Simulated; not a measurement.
## Run report: Si63N (charge +1), single-point calculation (part 1 of 3)

- system: Si63N (defect cell, 64 atoms in the cell, total charge +1)
- method: DFT PBE, scalar-relativistic, plane waves, PAW, spin-polarised

The structure derives from a Materials Project entry.

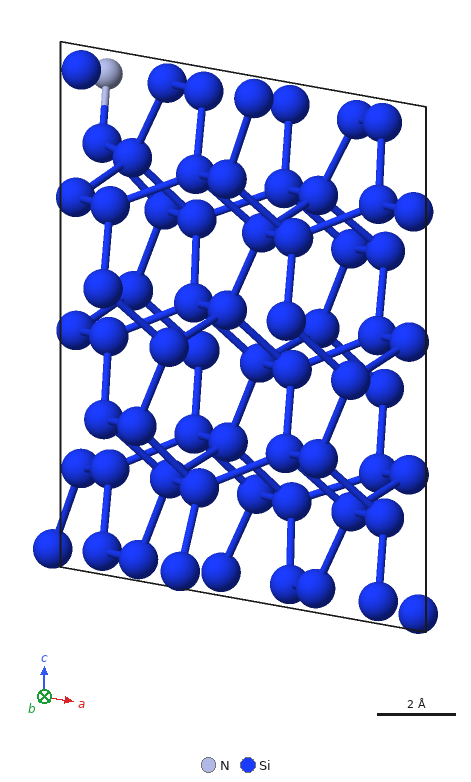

Figure 1. The structure (ball-and-stick view of the cell of the calculation, along the b axis). An atom can appear more than once, as a periodic image. Near neighbours in the periodic cell (some may lie outside the picture): N has 4 Si at 1.96 to 2.03 Å; Si has 4 Si at 2.32 to 2.44 Å; Si has 1 N at 1.96 to 2.03 Å and 3 Si at 2.36 to 2.44 Å.

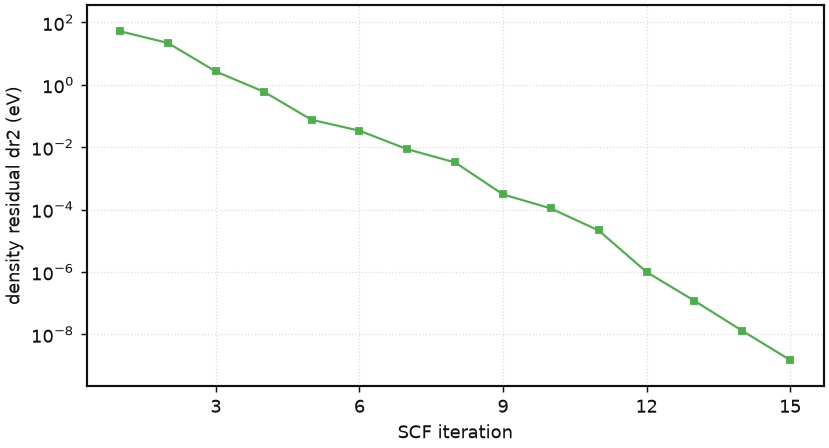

Figure 2. Convergence of the self-consistent field: density residual dr2 against the SCF iteration. The residual falls at every step.

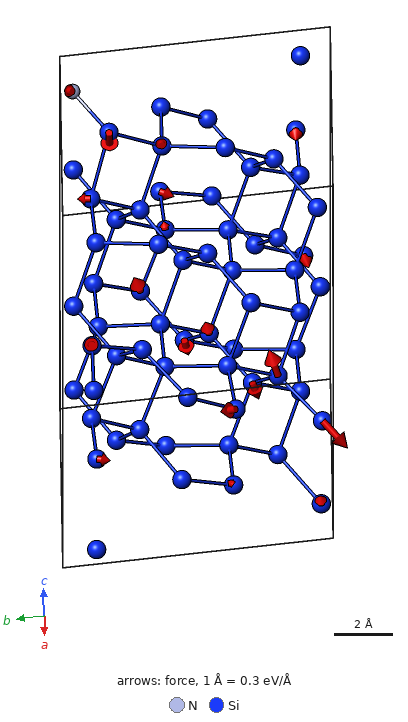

Figure 3. Forces on the atoms as red arrows (ball-and-stick view of the cell of the calculation, seen at an oblique angle); the smallest are left out. The largest act on Si21 (0.40 eV/Å); Si28 (0.38 eV/Å); Si9 (0.35 eV/Å); Si25 (0.24 eV/Å), among others. Atoms are counted from 1 in the order of the input and aren't labelled in the picture. 

The input that produced these results follows, with the program's output.

## Input file
```yaml
crystal:
  lattice:
    - [6.650888, 6.650889, 3.844771]
    - [-9.976333, 3.325444, 1.922386]
    - [3.325444, -9.976333, 9.611928]
  atoms:
    - { symbol: "N", position: [0.1273338874, 0.9540738878, 0.9542743364], spin: 0.2 }
    - { symbol: Si, position: [0.373331628, 0.7073036361, 0.7086486769] }
    - { symbol: Si, position: [0.1347849574, 0.696859705, 0.2032237074] }
    - { symbol: Si, position: [0.633574206, 0.4545689361, 0.4543037201] }
    - { symbol: Si, position: [0.886330304, 0.2032184616, 0.203084939] }
    - { symbol: Si, position: [0.3918837764, 0.4572660881, 0.9540811393] }
    - { symbol: Si, position: [0.6375192348, 0.2007375571, 0.7059199955] }
    - { symbol: Si, position: [0.1320184564, 0.4549746965, 0.4549247544] }
    - { symbol: Si, position: [0.3796586604, 0.1972158566, 0.1976026345] }
    - { symbol: Si, position: [0.1359156428, 0.2098012532, 0.7043275878] }
    - { symbol: Si, position: [0.8858934125, 0.9566160594, 0.4495484088] }
    - { symbol: Si, position: [0.6275851764, 0.9564411347, 0.9578938349] }
    - { symbol: Si, position: [0.8886770789, 0.7109850197, 0.7110536135] }
    - { symbol: Si, position: [0.3813403924, 0.9528742246, 0.4593998288] }
    - { symbol: Si, position: [0.632782966, 0.7115842067, 0.2024297997] }
    - { symbol: Si, position: [0.8804791133, 0.4469287829, 0.9551560625] }
    - { symbol: Si, position: [0.1143277216, 0.5283813995, 0.0443205121] }
    - { symbol: Si, position: [0.3702261519, 0.2980333281, 0.7935071098] }
    - { symbol: Si, position: [0.6178110659, 0.0433763079, 0.5448764362] }
    - { symbol: Si, position: [0.1187370044, 0.2942396268, 0.2954657918] }
    - { symbol: Si, position: [0.3276214262, 0.0326267726, 0.0322640039], spin: 0.2 }
    - { symbol: Si, position: [0.1164698405, 0.0490453297, 0.5441608671] }
    - { symbol: Si, position: [0.8704836158, 0.8000449467, 0.2868230645] }
    - { symbol: Si, position: [0.6114727853, 0.7977226365, 0.7963538363] }
    - { symbol: Si, position: [0.8673966181, 0.5486013844, 0.5483042639] }
    - { symbol: Si, position: [0.3656674703, 0.7943118975, 0.2985612612] }
    - { symbol: Si, position: [0.6270263515, 0.5556656492, 0.0446911636] }
    - { symbol: Si, position: [0.1139936093, 0.819194342, 0.8209890284], spin: 0.2 }
    - { symbol: Si, position: [0.3645941995, 0.54847857, 0.5481051063] }
    - { symbol: Si, position: [0.8700867418, 0.287013289, 0.7985269234] }
    - { symbol: Si, position: [0.6153705565, 0.2945116166, 0.2926214877] }
    - { symbol: Si, position: [0.8693361646, 0.0425716054, 0.0422853455] }
    - { symbol: Si, position: [0.057109935, 0.1106203856, 0.9532806383], spin: 0.2 }
    - { symbol: Si, position: [0.2834543949, 0.8887501646, 0.7147444898] }
    - { symbol: Si, position: [0.5446545185, 0.6341949699, 0.4559663203] }
    - { symbol: Si, position: [0.0561217883, 0.8817183377, 0.1944864035] }
    - { symbol: Si, position: [0.2921672477, 0.6292617271, 0.9573556712] }
    - { symbol: Si, position: [0.0426758715, 0.6357869165, 0.4555703282] }
    - { symbol: Si, position: [0.7948423755, 0.3836498823, 0.2040197227] }
    - { symbol: Si, position: [0.5505322516, 0.3835919612, 0.70459031] }
    - { symbol: Si, position: [0.7941533021, 0.1353811661, 0.4542178689] }
    - { symbol: Si, position: [0.2983836627, 0.383006372, 0.2051315604] }
    - { symbol: Si, position: [0.5292141251, 0.1326046273, 0.9574450126] }
    - { symbol: Si, position: [0.0416792455, 0.388622029, 0.7088375747] }
    - { symbol: Si, position: [0.2970007836, 0.1343829251, 0.4552703577] }
    - { symbol: Si, position: [0.7944004062, 0.8829742073, 0.7042923614] }
    - { symbol: Si, position: [0.5367241827, 0.8885611017, 0.2052975362] }
    - { symbol: Si, position: [0.8099034842, 0.6384529872, 0.9520049477] }
    - { symbol: Si, position: [0.1964831303, 0.6245698444, 0.8032967516] }
    - { symbol: Si, position: [0.4563263194, 0.3674120385, 0.5454657578] }
    - { symbol: Si, position: [0.7051091401, 0.1173213329, 0.2935293576] }
    - { symbol: Si, position: [0.2133951856, 0.3513363526, 0.0406597191] }
    - { symbol: Si, position: [0.4556231878, 0.1166681453, 0.7946437595] }
    - { symbol: Si, position: [0.2088329284, 0.1140073661, 0.2937544991] }
    - { symbol: Si, position: [0.9787594434, 0.8745816287, 0.0318016065], spin: 0.2 }
    - { symbol: Si, position: [0.7095180154, 0.8651700625, 0.542123281] }
    - { symbol: Si, position: [0.9537220777, 0.6177343445, 0.293933589] }
    - { symbol: Si, position: [0.4392345019, 0.8679504428, 0.0444610562] }
    - { symbol: Si, position: [0.7054610835, 0.6176020994, 0.794761268] }
    - { symbol: Si, position: [0.1996490382, 0.8681955364, 0.5505758775] }
    - { symbol: Si, position: [0.4584993182, 0.6164627851, 0.2946231867] }
    - { symbol: Si, position: [0.9540774628, 0.3674626226, 0.5465538538] }
    - { symbol: Si, position: [0.6979036009, 0.3650215595, 0.0455060277] }
    - { symbol: Si, position: [0.9660018623, 0.1083603566, 0.7959516568] }
magnetization:
  spin_polarized: true
total_charge: 1
basis:
  ecutwfc: 420
  fft_grid_basis: typed
kpoints:
  mp_grid: { grid: [1, 1, 1] }
hamiltonian:
  xc: pbe
  pseudopotentials: { kind: paw }
scf:
  occupations: { method: gaussian, width: 0.05 }
output:
  forces: true
  stress: false
  eigenvalues: true
  bader: true
  write_density: true
  volumetric_format: npy
  populations: true
```

Launch command:
```bash
dft run input.yaml --threads 4 --pin off --max-ram 10240MiB --backend cpu --events-out ev --progress --plain --runs-dir out
```

## Log
```
Engine: dft, aarch64-unknown-linux-gnu
Pseudopotentials: kind: paw
Pseudopotential: N, paw, valence charge 5, recommended cutoff 420 eV (normal), N.paw
Pseudopotential: Si, paw, valence charge 4, recommended cutoff 420 eV (normal), Si.paw
Functional definition: PBE
  parameter kappa = 0.804
  parameter beta = 0.06672455060314922
  exchange = pbe_x(kappa = kappa, mu = beta*pi^2/3)
  correlation = pbe_c(beta = beta)
Crystal: 64 atoms, lattice volume = 1360.567 Å³
Basis set: ecut = 420 eV, 26559 PW (Γ), exchange–correlation on 144×144×192 points (8 copies of the dense FFT grid, shifted against one another)
Bands: 193, of which v1, the nominal top of the filled ones, is band 128 counted from 1 (127 counted from 0)
Symmetry: 1 space group operations
Space group: P1 (ITA 1), of the structure as read, at distance tolerance 1.1e-4 Å
Magnetic group: BNS 1.1 (UNI 1), of the structure as read, at distance tolerance 1.1e-4 Å
k-points: 1
Non-local potential: N, projectors of the file, l = 0: 2, l = 1: 2, l = 2: 1
Non-local potential: Si, projectors of the file, l = 0: 2, l = 1: 2, l = 2: 2
PAW form: soft (Blöchl's): semilocal exchange-correlation on the pseudo side does not see the compensation charge
PAW one-centre angular grid: N, 110 points (default); XC on 64 Gauss nodes
PAW one-centre angular grid: Si, 110 points (default); XC on 64 Gauss nodes
Initial density: superposition of atomic densities (chi_scale 0.1, normalization cell, long waves kept (reshape's long-wave potential 0.42 eV rms))
Starting moments: Σ|m| = 1 μB on 5 of 64 sites
Initial wavefunctions: pseudopotential atomic-orbital guess
Functional: x = pbe(κ = 0.804, μ = 0.2195149727645171), c = pbe(β = 0.06672455060314922)
```

Timing: the run behind this (64 atoms in its input) took 4.9 min (wall time) on 4 threads of Arm Neoverse V1, with a peak memory of 1.8 GiB. The host was shared, so the time is rough. The program was a development build.
